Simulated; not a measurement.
**Preparing SiC (F-43m) as a host crystal**

Aim: the runs on the perfect crystal SiC (F-43m) that a defect calculation needs first.

Method: plane-wave PAW DFT, PBEsol; relaxation of the host's cell and atoms; PAW set soft_1, in the first sound run; inputs show where later runs differ.

**What experiment says.**

For SiC, 3C polytype (zincblende) (single crystals from silicon oxide and carbon black reaction at 2800 K, annealed in air), “On melting of silicon carbide under pressure” (2012, arxiv:1210.3244) quotes earlier work: lattice constant a (a of cubic 3C-SiC starting crystals) 4.357 Å [Starting-material characterisation; no method, uncertainty or temperature given].

For SiC, cubic 3C zincblende (literature value), “Insight into the structural, elastic and electronic properties of a new orthorhombic 6O-SiC polytype” (2020, pmc:7200658) quotes earlier work: band gap (indirect gap) 2.4 eV [literature value; measurement temperature and method not stated].

## 1. Starting point

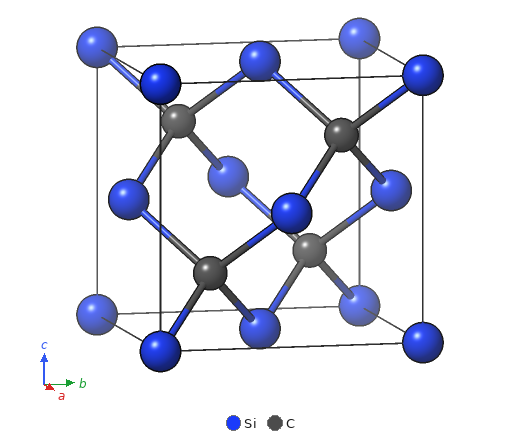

Start, viewed slightly off an axis; silicon blue, carbon dark grey. This picture shows the conventional cell, with its axes. Bonds to atoms that aren't drawn are left out. Some periodic images of atoms are drawn too.

## 2. Host cell relaxation

Cell and atoms are relaxed together, until forces and stress fall under their thresholds.

File cell/input.yaml:

```yaml
crystal:
  lattice:
    - [0.0, 2.18, 2.18]
    - [2.18, 0.0, 2.18]
    - [2.18, 2.18, 0.0]
  atoms:
    - { symbol: Si, position: [0.0, 0.0, 0.0] }
    - { symbol: C, position: [0.25, 0.25, 0.25] }
basis:
  ecutwfc: 420
  xc_grid: 2
hamiltonian:
  xc: pbesol
  pseudopotentials: { kind: paw, paw: { folder: soft_1 }, xc_functional: pbe }
kpoints:
  mp_grid: { grid: [11, 11, 11] }
scf:
  occupations: { method: fixed }
  max_iter: 100
relax:
  f_tol: 0.005
  max_steps: 60
  cell: {}
output:
  forces: true
  stress: true
checkpoint:
  write: "../cell.run"
  compress: false
  write_wavefunctions: false
  write_every: 100000
```

The run is started by

```
> dft run input.yaml --threads 32 --pin off --max-ram 84787MiB --backend cuda --events-out ev --progress --plain --runs-dir out --max-vram 78GiB
```

Numbers of over 12 decimals in the logs are rounded to 6 here.

What it wrote:

```text
[... repeated set-up lines and file paths are left out, and long positions are rounded to six places ...]
Engine: dft, aarch64-unknown-linux-gnu
Pseudopotentials: kind: paw
Pseudopotential: Si, paw, valence charge 4, recommended cutoff 420 eV (normal), soft_1/Si.paw
Pseudopotential: C, paw, valence charge 4, recommended cutoff 420 eV (normal), soft_1/C.paw
Functional definition: PBEsol
  exchange = pbesol_x
  correlation = pbesol_c
[...]
Crystal: 2 atoms, lattice volume = 20.720 Å³
Basis set: ecut = 420 eV, 411 PW (Γ), exchange–correlation on 48×48×48 points (8 copies of the dense FFT grid, shifted against one another)
Bands: 8, of which v1, the nominal top of the filled ones, is band 4 counted from 1 (3 counted from 0)
Symmetry: 24 space group operations
Space group: F-43m (ITA 216), of the structure as read, at distance tolerance 2.7e-5 Å
k-points: 56 of 1331 (time reversal used)
Non-local potential: Si, projectors of the file, l = 0: 2, l = 1: 2, l = 2: 1
Non-local potential: C, projectors of the file, l = 0: 2, l = 1: 2, l = 2: 1
PAW form: soft (Blöchl's): semilocal exchange-correlation on the pseudo side does not see the compensation charge
PAW frozen core: Si, regenerated for the run's functional, and the local potential with it (the file was generated under x = pbe(κ = 0.804, μ = 0.219515), c = pbe(β = 0.066725))
PAW frozen core: C, regenerated for the run's functional, and the local potential with it (the file was generated under x = pbe(κ = 0.804, μ = 0.219515), c = pbe(β = 0.066725))
PAW one-centre angular grid: Si, 110 points (default); XC on 64 Gauss nodes
PAW one-centre angular grid: C, 110 points (default); XC on 64 Gauss nodes
Initial density: superposition of atomic densities (chi_scale 0.1, normalization cell, long waves kept (reshape's long-wave potential 0.00 eV rms))
Initial wavefunctions: pseudopotential atomic-orbital guess
[...]
Functional: x = pbesol(κ = 0.804, μ = 0.123457), c = pbesol(β = 0.046)
SCF iter   1: F=—  HF=-870.134250 eV  |Δ(HF+E_count)|=         —  Δρ=1.33e-1  dr2=4.48e0  Hψ=3107
preconditioner: auto → none  [insulator: Δε(μ)=3.247 eV  Ē_g=14.673 eV  n_scr=0 (ndim 8)  ℏωp=23.1 eV  f_vac=0.000  ε∞_Penn≈3.5]
SCF iter   2: F=—  HF=-868.793756 eV  |Δ(HF+E_count)|=    1.34e0  Δρ=4.80e-2  dr2=2.96e-1  Hψ=1444
[...]
SCF iter   7: F=-868.709234 eV  HF=-868.709234 eV  |Δ(HF+E_count)|=   2.79e-8  Δρ=5.45e-6  dr2=2.40e-9  Hψ=1339
SCF 1 converged in 7 iterations: F = -868.709234 eV  dr2 = 2.40e-9
  greatest PAW one-centre occupation: 0.644 electrons in one spin orbital (limit 2), on the C atom at site 1 (counted from 0), in its partial waves of l = 0
relax step   1: F+E_penalty+E_count = -868.70923404 eV  Δ(F+E_penalty+E_count) = +0.000e0 eV  max|allowed force component| = 3.516e-16 eV/Å  Δτ_max = 0.0000 Å  P = -0.471 GPa  Ω = 20.720 Å³  (7 SCF iters, dr2 threshold 1.00e-7 eV, accepted)
[... the SCF cycles and remarks between the steps are left out from here to the last step ...]
relax step   2: F+E_penalty+E_count = -868.70930637 eV  Δ(F+E_penalty+E_count) = -7.234e-5 eV  max|allowed force component| = 9.483e-17 eV/Å  Δτ_max = 0.0000 Å  P = -0.221 GPa  Ω = 20.697 Å³  energy of the carried Pulay correction = +2.197e-5 eV  (3 SCF iters, dr2 threshold 2.00e-7 eV, accepted)
relax step   3: F+E_penalty+E_count = -868.70933988 eV  Δ(F+E_penalty+E_count) = -3.350e-5 eV  max|allowed force component| = 1.203e-16 eV/Å  Δτ_max = 0.0000 Å  P = +0.002 GPa  Ω = 20.676 Å³  energy of the carried Pulay correction = +4.144e-5 eV  (3 SCF iters, dr2 threshold 1.22e-7 eV, accepted)
[...]
iter 1 solved again at ethr=3.17e-8 eV; its pass at ethr=3.10e-3 eV (dr2=2.53e-6 eV) is discarded
SCF iter   1: F=—  HF=-868.709296 eV  |Δ(HF+E_count)|=         —  Δρ=2.45e-5  dr2=9.33e-8  Hψ=4521
[...]
SCF iter   2: F=—  HF=-868.709298 eV  |Δ(HF+E_count)|=   1.75e-6  Δρ=1.15e-5  dr2=1.84e-8  Hψ=478
SCF iter   3: F=—  HF=-868.709298 eV  |Δ(HF+E_count)|=   2.67e-9  Δρ=8.00e-7  dr2=7.14e-11  Hψ=672
SCF iter   4: F=—  HF=-868.709298 eV  |Δ(HF+E_count)|=  6.79e-11  Δρ=3.29e-7  dr2=2.33e-11  Hψ=2956
SCF iter   5: F=-868.709298 eV  HF=-868.709298 eV  |Δ(HF+E_count)|=  6.37e-12  Δρ=7.23e-8  dr2=7.75e-13  Hψ=1577
SCF 4 converged in 5 iterations: F = -868.709298 eV  dr2 = 7.75e-13
relax step   4: F+E_penalty+E_count = -868.70929760 eV  Δ(F+E_penalty+E_count) = +4.228e-5 eV  max|allowed force component| = 1.041e-16 eV/Å  Δτ_max = 0.0000 Å  P = -0.001 GPa  Ω = 20.676 Å³  stress off target by 6.75e-4 GPa  SCF on the basis re-selected at this cell (its energy is not comparable with the rows above)  (5 SCF iters)
basis re-selected at this cell: Δ(F+E_penalty+E_count) = +4.228e-5 eV, ΔP = -0.002 GPa vs the last step (what re-selecting the basis moved, of the pressure what is left beyond the Pulay correction that the steps carried, after the strain that the cell walked [...]
SCF converged after 5 iterations
Free energy (F): -868.709298 eV
Harris-Foulkes:  -868.709298 eV  (|F-HF|=4.55e-13)
Internal energy: -868.709298 eV  (E = F + TS)
E sigma→0 (E₀):  -868.709298 eV
Fermi energy:    9.429763 eV
--- Per-component energies (eV) ---
  E_band       = 28.118521
  E_kinetic    = 132.921445
  E_local      = -94.815441  (includes V_loc(G=0)·N_el)
  E_nonlocal   = 45.379154
  E_hartree    = 31.298392
  E_xc         = -104.791768
  E_vxc        = -108.491072  (∫ρ·V_xc dr)
  E_paw        = -593.898828  (= ΣΔE_a)
  E_vpaw       = -9.472389  (= ΣTr[D̂ρ^β])
  E_aug_tail   = 0.000049  (compensation charges beyond the density's cutoff)
  E_ewald      = -284.854961
  E_core_change = 0.052661  (= ΣΔE_core)
  E_smearing   = -0.000000  (= −TS)
  E_closure    = 0.000000  (closes the sum)
  Σ components = -868.709298   (vs F -868.709298, Δ=0.00e0)
--- Forces (eV/Å), atoms counted from 1 ---
  atom   1  Si     0.00000000     0.00000000    -0.00000000
  atom   2  C     -0.00000000     0.00000000     0.00000000
  max |Σ_I F_I| component: 1.11e-16 eV/Å
--- Stress (GPa, compression-positive) ---
       -0.000675       0.000000       0.000000
        0.000000      -0.000675       0.000000
       -0.000000       0.000000      -0.000675
  P = ⅓ Tr σ = -0.0007 GPa (-0.007 kbar)
--- Band table (eV; the first three rows and the last of 56) ---
  k-point 0: bands = ["-6.0022", "9.4298", "9.4298", "9.4298", "15.5978", "16.6750", "16.6750", "16.6750"]
  k-point 1: bands = ["-5.8400", "8.5729", "9.3167", "9.3167", "15.8479", "16.8785", "16.8813", "16.8813"]
  [... further k-points left out ...]
--- Relaxed structure (3 steps of the walk, 3 accepted, 1 SCFs on fresh bases) ---
  F+E_penalty+E_count = -868.70929760 eV   max|allowed force component| = 1.041e-16 eV/Å   (the final SCF, on the basis selected at the relaxed cell)
  cell:  # Å, volume = 20.6765 Å³
    - [0, 2.178456, 2.178456]
    - [2.178456, 0, 2.178456]
    - [2.178456, 2.178456, 0]
  atoms:
    - { symbol: Si, position: [0, 0, 0] }
    - { symbol: C, position: [0.25, 0.25, 0.25] }
```

Wall time 1.6 s (1 × NVIDIA GB200 with 32 threads of Arm Neoverse V2, shared host); peak memory 0.95 GiB; 4.6 s of CPU time.

Little changed from the start: no atom moved by 0.005 Å and no cell edge by 0.1 %.

Numbers from this step:

| Property | Result |
| --- | --- |
| pressure | -6.75e-4 GPa |

## 3. Dielectric tensors of the host

The response to a uniform electric field gives the electronic dielectric tensor.

This step: plane-wave PAW DFPT, PBEsol; dielectric tensors, Born charges and zone-centre modes of the host; PAW set soft_1.

File eps/input.yaml:

```yaml
crystal:
  lattice:
    - [0.0, 2.1784555033, 2.1784555033]
    - [2.1784555033, 0.0, 2.1784555033]
    - [2.1784555033, 2.1784555033, 0.0]
  atoms:
    - { symbol: Si, position: [0.0, 0.0, 0.0] }
    - { symbol: C, position: [0.25, 0.25, 0.25] }
basis:
  ecutwfc: 420
hamiltonian:
  xc: pbesol
  pseudopotentials: { kind: paw, paw: { folder: soft_1 }, xc_functional: pbe }
kpoints:
  mp_grid: { grid: [9, 9, 9] }
scf:
  occupations: { method: fixed }
  max_iter: 100
phonons:
  method: dfpt
  dielectric: true
  rigid_motions: translations
```

What it wrote:

```text
[...]
Crystal: 2 atoms, lattice volume = 20.676 Å³
Basis set: ecut = 420 eV, 411 PW (Γ), exchange–correlation on 48×48×48 points (8 copies of the dense FFT grid, shifted against one another)
Bands: 8, of which v1, the nominal top of the filled ones, is band 4 counted from 1 (3 counted from 0)
Symmetry: 24 space group operations
k-points: 125 of 729 (irreducible under 4 space group operations, time reversal used)
[...]
SCF iter   1: F=—  HF=-870.140001 eV  |Δ(HF+E_count)|=         —  Δρ=1.33e-1  dr2=4.49e0  Hψ=6962
[...]
SCF iter   2: F=—  HF=-868.792911 eV  |Δ(HF+E_count)|=    1.35e0  Δρ=4.79e-2  dr2=2.94e-1  Hψ=3213
[...]
SCF iter   8: F=-868.708897 eV  HF=-868.708897 eV  |Δ(HF+E_count)|=  1.07e-10  Δρ=1.77e-7  dr2=2.45e-12  Hψ=6729
SCF 1 converged in 8 iterations: F = -868.708897 eV  dr2 = 2.45e-12
[...]
the response reads at least the filled bands of the reference SCF and the lowest empty band at each k-point, and that SCF's band table does not vouch for those bands. The notice of the band table in this run's record says why
[...]
NSCF: frozen V_eff on 1 k-points
[...]
DFPT response loops at Γ: preconditioner auto → none (the input reference at scf.mixing.eps_inf says where Resta's filter doesn't serve); β = 0.50; Broyden in place of MSR1
── the response to a field inside a basis, on 10×10×10 k-points: an SCF that follows is theirs, and a resumed run solves both again ──
[...]
Bands: 5, of which v1, the nominal top of the filled ones, is band 4 counted from 1 (3 counted from 0)
k-points: 110 of 1000 (irreducible under 6 space group operations, time reversal used)
[...]
Eigensolver: Dense (110 Hₖ)
SCF iter   1: F=—  HF=-868.709733 eV  |Δ(HF+E_count)|=         —  Δρ=1.73e-4  dr2=8.68e-7
[...]
SCF iter   3: F=-868.709735 eV  HF=-868.709735 eV  |Δ(HF+E_count)|=   4.08e-7  Δρ=9.57e-6  dr2=1.81e-8
SCF 1 converged in 3 iterations: F = -868.709735 eV  dr2 = 1.81e-8
[...]
WARN: field response: ε∞ stands inside a basis, on 10×10×10 points; [...]
SCF converged after 8 iterations
Free energy (F): -868.708897 eV
[...]
Internal energy: -868.708897 eV  (E = F + TS)
E sigma→0 (E₀):  -868.708897 eV
Fermi energy:    9.430187 eV
[...]
--- Band table (eV; the first three rows and the last of 125) ---
[...]
[... further k-points left out ...]
--- Phonons (Γ-DFPT): 2 representative perturbations + reference, on 125 of 729 k-points (Σ response iterations 10) ---
  k mesh reduced under 4 symmetry operations, with k and −k counted as one. Each operation leaves every solved perturbation unchanged. A smaller set is not considered because the run solves the response to a homogeneous field
  ASR residual: 1.115e-4 → 0.000e0 eV/Å²; symmetrization residual: 1.118e-7 eV/Å²
  ASR residual per site (eV/Å²): 9.30e-6 1.11e-4
  Γ frequencies (cm⁻¹): 0.00 0.00 0.00 786.70 786.70 786.70
  ε∞ (high-frequency dielectric tensor):
        7.055615    -0.000000    -0.000000
       -0.000000     7.055615     0.000000
       -0.000000     0.000000     7.055615
  ε⁰ (static dielectric tensor: ions relaxed, cell fixed):
       10.435204    -0.000000    -0.000000
       -0.000000    10.435204     0.000000
       -0.000000     0.000000    10.435204
  ε⁰ − ε∞ (ionic part):
        3.379589     0.000000    -0.000000
        0.000000     3.379589     0.000000
       -0.000000     0.000000     3.379589
  softest optical mode at Γ: 786.70 cm⁻¹; the repairs (sum rule, projections) moved no ω² at Γ by more than (1.59 cm⁻¹)²
  Born effective charges Z* (e; rows j = field, columns β = displacement):
    site 0:
         2.71923   -0.00000    0.00000
         0.00000    2.71923    0.00000
        -0.00000    0.00000    2.71923
    site 1:
        -2.71923    0.00000   -0.00000
        -0.00000   -2.71923   -0.00000
         0.00000   -0.00000   -2.71923
  Z* charge neutrality: 5.204e-4 e pre-enforcement
  solved inside a basis spanned on kpoints, on 10×10×10 k-points, its susceptibility summed on 14×14×14: ε∞ is read to err by 2.0e-2, Z* by 9.1e-3 e (field_mesh: kpoints solves on kpoints); Z* is corrected for what the basis lacks
  optical modes at Γ without the LO–TO term, one row a degenerate level:
      ω (cm⁻¹)  modes    IR ((D/Å)²/amu)
        786.70      3            60.8307
  optical modes at Γ + LO–TO along q̂ = [1.0000, 0.0000, 0.0000]:
      ω (cm⁻¹)  modes    IR ((D/Å)²/amu)
        786.70      2            40.5538
        956.74      1            20.2769
  optical modes at Γ + LO–TO along q̂ = [0.0000, 1.0000, 0.0000]:
      ω (cm⁻¹)  modes    IR ((D/Å)²/amu)
        786.70      2            40.5538
        956.74      1            20.2769
  optical modes at Γ + LO–TO along q̂ = [0.0000, 0.0000, 1.0000]:
      ω (cm⁻¹)  modes    IR ((D/Å)²/amu)
        786.70      2            40.5538
        956.74      1            20.2769
```

The job ended after 5.7 s (1 × NVIDIA GB200 with 32 threads; peak memory 1.2 GiB).

Electronic dielectric tensor:

```
7.06 0.00 0.00
0.00 7.06 0.00
0.00 0.00 7.06
```

Static dielectric tensor:

```
10.44  0.00  0.00
 0.00 10.44  0.00
 0.00  0.00 10.44
```

The electronic dielectric tensor is isotropic, 7.06. The static dielectric tensor is isotropic, 10.44.

## 4. Host on a dense mesh

This step: plane-wave PAW DFT, PBEsol; single point of the defect-free host, a test of the k-point sampling; PAW set soft_1.

File dense/input.yaml:

```yaml
crystal:
  lattice:
    - [0.0, 2.1784555033, 2.1784555033]
    - [2.1784555033, 0.0, 2.1784555033]
    - [2.1784555033, 2.1784555033, 0.0]
  atoms:
    - { symbol: Si, position: [0.0, 0.0, 0.0] }
    - { symbol: C, position: [0.25, 0.25, 0.25] }
basis:
  ecutwfc: 420
  xc_grid: 2
hamiltonian:
  xc: pbesol
  pseudopotentials: { kind: paw, paw: { folder: soft_1 }, xc_functional: pbe }
kpoints:
  mp_grid: { grid: [11, 11, 11] }
scf:
  occupations: { method: fermi_dirac, width: 0.01 }
  max_iter: 100
  lower_state_search: "off"
checkpoint:
  write: "../dense.run"
  compress: false
  write_wavefunctions: false
  write_every: 100000
```

What it wrote:

```text
[...]
device memory: the entry about to start is reckoned to put 1.0 GiB on a device that reports 174.8 GiB free (of which the cap on the GPU budget leaves the run 78.0 GiB)
GPU FFT provider: cuFFT
GPU libraries: cuBLAS 13.8.1, cuFFT 12.4.0, cuSOLVER 12.3.2
GPU matrix products: emulated (plane waves: as basis.precision tells), large ones in fixed point in workspaces of 1.00 GiB
Crystal: 2 atoms, lattice volume = 20.676 Å³
Basis set: ecut = 420 eV, 411 PW (Γ), exchange–correlation on 48×48×48 points (8 copies of the dense FFT grid, shifted against one another)
Bands: 8, of which v1, the nominal top of the filled ones, is band 4 counted from 1 (3 counted from 0)
Symmetry: 24 space group operations
[...]
k-points: 56 of 1331 (time reversal used)
[...]
GPU buffer pool allocated for 13824 grid points (all kernels)
GPU transforms: local potential and band sums: pruned to the plane-wave sphere, on 24×24×24
[...]
SCF iter   1: F=—  HF=-870.140076 eV  |Δ(HF+E_count)|=         —  Δρ=1.33e-1  dr2=4.49e0  Hψ=3763
[...]
SCF iter   7: F=-868.709298 eV  HF=-868.709298 eV  |Δ(HF+E_count)|=   2.92e-8  Δρ=5.80e-6  dr2=2.64e-9  Hψ=896
SCF 1 converged in 7 iterations: F = -868.709298 eV  dr2 = 2.64e-9
[...]
SCF converged after 7 iterations
Free energy (F): -868.709298 eV
[...]
Internal energy: -868.709298 eV  (E = F + TS)
E sigma→0 (E₀):  -868.709298 eV
Fermi energy:    10.096915 eV
[...]
```

It took 0.9 s on 1 × NVIDIA GB200 with 32 threads; peak memory 0.84 GiB; 1.9 s of CPU time.

(Continued in part 2 of 2.)

[Logs are printed without paths, hosts, clocks, repeated set-up lines and the standing remarks that a program may print on its own settings, such as how far it seeks lower states.]

[Hosts, paths, dates, database ids (printed as entryN), source tags and the programs' standing remarks are cut or masked in the printed files.]

[Runs of the host that timed out are not shown.]

[For some hosts the program warned that the k-mesh of the response run may be too coarse for force constants and the static dielectric constant; such warnings are not always shown.]
